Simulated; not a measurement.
# The hydrogen interstitial H_i (bond centre, by Cl) in NaCl (Fm-3m) at charge +1, part 2 of 2

How does the lattice of NaCl (Fm-3m) respond to H_i (bond centre, by Cl) at charge +1, and which states lie at the filling edge? The model is a cell of 54 host atoms with 1 H put in.

Plane-wave PAW DFT, PBEsol; relaxation and single points of a defect supercell at fixed charge in a uniform background.

So far. Step 2 (Geometry, PBEsol): Among the atoms that came to bonding distance: Cl34–H55 1.57 Å (from 3.13).

### Step 3. Single point on the relaxed structure

Level of this step: plane-wave PAW DFT, PBEsol; single point of a charged defect supercell on the structure relaxed with PBEsol; PAW set soft_1.

Defect states can disperse in a cell of this size, so the energy is taken again at a 2×2×2 shifted mesh, on the relaxed structure. This run also reports how far each state near the gap is spread.

The sampling is now a 2×2×2 shifted mesh.

The input, qp1.point/input.yaml:

```yaml
crystal:
  checkpoint: "../qp1.relax.run"
  host: checkpoint
total_charge: 1
basis:
  ecutwfc: 420
  xc_grid: 2
hamiltonian:
  xc: pbesol
  pseudopotentials: { kind: paw, paw: { folder: soft_1 }, xc_functional: pbe }
kpoints:
  mp_grid: { grid: [2, 2, 2], shift: [0.5, 0.5, 0.5] }
scf:
  occupations: { method: fermi_dirac, width: 0.01 }
  max_iter: 80
output:
  forces: true
  eigenvalues: true
  charged_corrections:
    epsilon: 2.56
    static_epsilon: 6.02
    defect_position: [0.416667, 0.583333, 0.583333]
  eigenstates: { localisation: true }
  populations: true
  band_densities: [{ bands: [v1, v1] }, { bands: [c1, c1] }]
  write_density: true
  write_potential: true
  volumetric_format: npy
checkpoint:
  read: "../qp1.relax.run"
  write: "../qp1.point.run"
  compress: false
  write_wavefunctions: false
  write_every: 100000
```

On the command line:

```
> dft run input.yaml --threads 4 --pin off --max-ram 7536MiB --backend cpu --events-out ev --progress --plain --runs-dir out
```

Numbers of over 12 decimals in the logs are rounded to 6 here.

The program printed:

```text
[...]
crystal.checkpoint: the structure is that of <dir>, a `relax` run, at its step 12: its result, under pbesol at a charge of 1 e; 55 atoms read, 0 with a starting moment; crystal.structure_sha256 for this input is
[...]
Crystal: 55 atoms, lattice volume = 1186.628 Å³
Basis set: ecut = 420 eV, 23289 PW (Γ), exchange–correlation on 160×160×160 points (8 copies of the dense FFT grid, shifted against one another)
Bands: 271, of which v1, the nominal top of the filled ones, is band 216 counted from 1 (215 counted from 0)
Symmetry: 1 space group operations
[...]
k-points: 4 of 8 (time reversal used)
[...]
SCF iter   5: F=-68605.902877 eV  HF=-68605.902877 eV  |F-HF|=2.72e-8  |Δ(HF+E_count)|=   3.03e-7  Δρ=2.00e-6  dr2=3.77e-8  ethr=2.31e-11  ⟨swp⟩=16.0  Hψ=9458  notcnv=0
SCF 1 converged in 5 iterations: F = -68605.902877 eV  dr2 = 3.77e-8
[...]
SCF converged after 5 iterations
Free energy (F): -68605.902877 eV
[...]
Internal energy: -68605.902877 eV  (E = F + TS)
E sigma→0 (E₀):  -68605.902877 eV
Fermi energy:    3.752781 eV
[...]
--- Forces (eV/Å), atoms counted from 1 ---
  atom   1  Na    -0.00064947     0.00044579    -0.00024464
  atom   2  Cl     0.00067174    -0.00133989     0.00076800
  [... 9 atoms left out ...]
  atom  12  Cl     0.00266406     0.00105766     0.00041036
  [... 3 atoms left out ...]
  atom  16  Cl    -0.00000760    -0.00083848     0.00049767
  [... 11 atoms left out ...]
  atom  28  Cl    -0.01113220    -0.01115582    -0.01073512
  atom  29  Na    -0.00068814     0.00045827     0.00381860
  atom  30  Cl    -0.00013675     0.00095755     0.00118980
  [... 2 atoms left out ...]
  atom  33  Na     0.00046496     0.00288321     0.00059377
  atom  34  Cl     0.01581269     0.01163905     0.01643622
  atom  35  Na    -0.00098529     0.00042251    -0.00278447
  [... 11 atoms left out ...]
  atom  47  Na     0.00017223    -0.00280371     0.00012483
  [... 7 atoms left out ...]
  atom  55  H      0.00474535    -0.00050699     0.00496471
  max |Σ_I F_I| component: 1.58e-5 eV/Å
--- Charged-cell corrections in eV (Makov–Payne, q = +1.000 e, ε = 2.560 of the electrons, 6.020 with the ions) ---
[...]
E_corr1          = +0.767273  (monopole, q²α_M/2εL)
  F Makov-Payne    = n/a  (the rows are of the electrons' constant alone; dft place-levels tells what screens the charge)
[...]
--- Band table (eV) ---
[...]
[... further k-points left out ...]
--- Löwdin populations: 55 sites ---
  site symbol       q [e]
     0     Na      8.3120
     1     Cl      7.6424
  [... 9 atoms left out ...]
    11     Cl      7.6405
  [... 3 atoms left out ...]
    15     Cl      7.6450
  [... 11 atoms left out ...]
    27     Cl      7.3698
    28     Na      8.3037
    29     Cl      7.6450
  [... 2 atoms left out ...]
    32     Na      8.3108
    33     Cl      7.3773
    34     Na      8.3071
  [... 11 atoms left out ...]
    46     Na      8.3110
  [... 7 atoms left out ...]
    54      H      0.8092
  spilling = 0.002430 (of n_electrons = 432.000000)
--- Band densities, each state counted as filled ---
  window                                       electrons  max residual (eV)  cut levels
  bands: [v1, v1]                               2.000000             3.4e-9           0
  bands: [c1, c1]                               2.000000             4.4e-4           0
```

Wall time 47 s (4 threads of Intel Xeon Platinum 8375C at 2.90GHz (Ice Lake), shared host); peak memory 5.4 GiB.

Under PBEsol at a 2×2×2 shifted mesh the largest force component on this structure is 0.02 eV/Å.

States next to the filling edge at the first k-point, on the run's own zero (eigenstates.tsv). The participation number counts the atoms that a state is spread over, of 55; bands count from 0.

```
spin  band  energy (eV)  occupation  participation  largest share on  share
both   210        1.006        2.00           21.1               Cl8   0.08
both   211        1.019        2.00           21.0               Cl2   0.09
both   212        1.050        2.00           25.0               Cl2   0.07
both   213        1.065        2.00           23.8               Cl8   0.06
both   214        1.169        2.00           25.2              Cl48   0.07
both   215        1.174        2.00           26.6              Cl48   0.05
both   216        6.327        0.00           43.0              Cl28   0.05
both   217        7.107        0.00           10.0               H55   0.19
both   218        7.635        0.00           51.5              Na23   0.03
both   219        8.122        0.00           49.6              Cl34   0.03
both   220        8.154        0.00           51.0              Na39   0.02
```

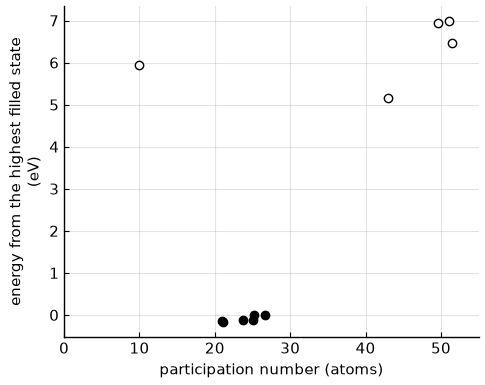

States next to the filling edge at the first k-point: energy against spread. Filled marks are occupied, open marks empty.

Under PBEsol at the first k-point of a 2×2×2 shifted mesh, the highest filled state is spread over 27 of 55 atoms, and the lowest empty one, 5.15 eV above it, is spread over 43 of 55 atoms.

Valence electrons by atom (Löwdin), nearest atoms first, with the excess over far atoms of the same element, which can also hold differences between inequivalent host sites (the log counts sites from 0):

```
atom  distance from the centre (Å)  electrons  excess
Cl28                          1.15      7.370  -0.272
 H55                          1.36      0.809       -
Na35                          1.72      8.307  -0.002
Cl34                          2.71      7.377  -0.265
Cl30                          3.11      7.645   0.003
Cl16                          3.12      7.645   0.003
Na33                          3.21      8.311   0.002
Na47                          3.21      8.311   0.002
```

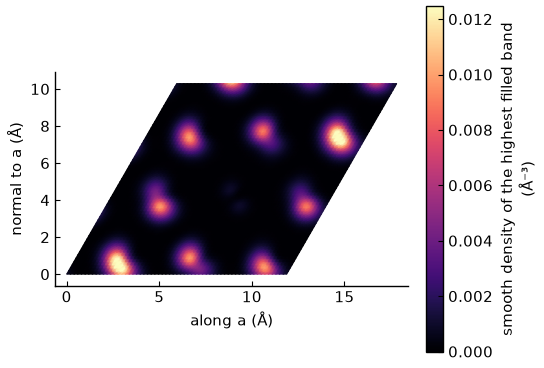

Smooth density of the highest filled band in the ac plane at fractional y = 0.583, through the centre.

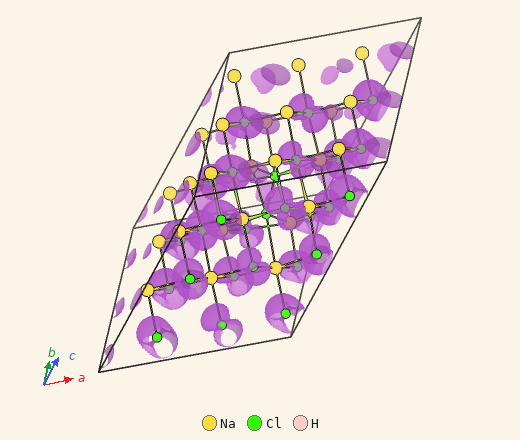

Surface of smooth density of the highest filled band = 0.0047 Å⁻³, which holds about 70 % of the integral of its size.

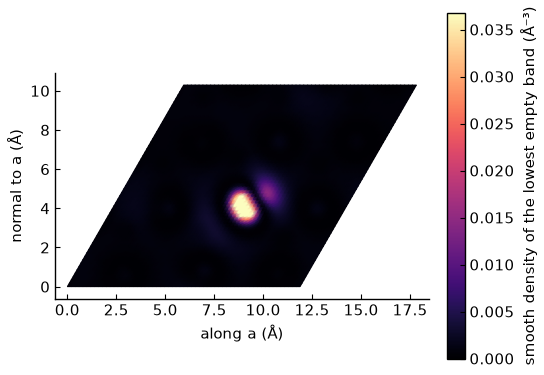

Smooth density of the lowest empty band in the ac plane at fractional y = 0.583, through the centre.

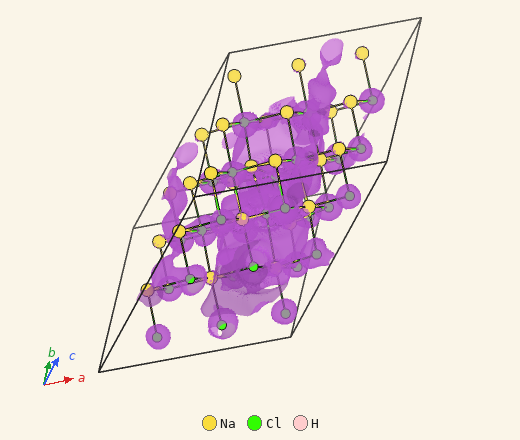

Surface of smooth density of the lowest empty band = 0.0014 Å⁻³, which holds about 70 % of the integral of its size.

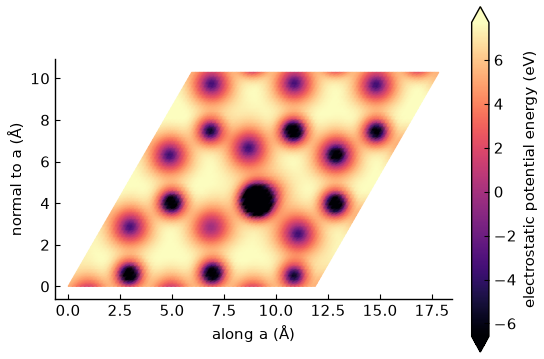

Electrostatic potential energy in the ac plane at fractional y = 0.583, through the centre. With pseudopotentials it is smooth inside the atoms' cores, unlike the true potential.

From the caveats of place-levels on the PBEsol run of this state at a 2×2×2 shifted mesh, each cut to its opening words:

- charge +1: it parts from the run at its places by a charge that spreads by about 4.1 Å along one vector (1.7 Å or more is wide), by its potential at epsilon 2.56, taken [...]
- charge +1: its alignment with the host at atomic sites is doubtful: the cell is too small to show whether the defect's potential has decayed: take a larger one
- charge +1: the far atoms show a dipole or second moment of the defect's charge, for which the correction takes or leaves out 0.105 eV: further moments aren't read, and [...]

### Step 4. Summary of results

| Item | Value |
| --- | --- |
| charge | +1 |
| total moment | none, the run has no spin polarisation |
| energy gained in the first finished relaxation of this state as set up | 2.70 eV, from the start as set up |
| largest displacement from the places given at the start | 1.36 Å |
| neighbours of H55 | Cl 1.56, Cl 1.57, Na 2.39, Na 2.39, Cl 3.42, Cl 3.43, Cl 3.43, Cl 3.43, Na 3.48, Na 3.48 Å |
| highest filled state at the first k-point | spread over 27 of 55 atoms |
| lowest empty state at the first k-point | 5.15 eV above it, spread over 43 of 55 atoms |

At charge +1 the cell relaxes by 2.70 eV from its start (a figure that depends in part on that start) in its first finished relaxation; after the last one (PBEsol) atoms stand up to 1.36 Å from the places given at the start; at the first k-point the highest filled state is spread over 27 of 55 atoms and the lowest empty one lies 5.15 eV above it. place-levels (PBEsol) holds charge +1 at 0 μB, and puts (+1/0) at 3.46 eV (no change of the lowest state) above the valence top, with a gap of 5.01 eV. The energy fell by 2.702 eV from the randomly displaced start; against the sites as typed, H55 ends farthest off, by 1.36 Å, once the mean shift is taken out. H55 ends 1.36 Å from where it was put, so the defect's name tells the start alone. Against a neutral run at the same places, place-levels reads the difference in charge as wide (4.07 Å where it is widest against the cell, wide from 1.68 Å); the carrier so read can be that of either run. Keep in mind: PBEsol makes the gap too small and tends to spread out bound carriers.

[Logs are printed without paths, hosts, clocks, repeated set-up lines and the standing remarks that a program may print on its own settings, such as how far it seeks lower states.]

[Hosts, paths, dates, database ids (printed as entryN), source tags and the programs' standing remarks are cut or masked in the printed files.]

[A defect's name tells the site on which it was built; relaxed atoms can leave that site.]

[For some hosts the program warned that the k-mesh of the response run may be too coarse for force constants and the static dielectric constant; such warnings are not shown here.]
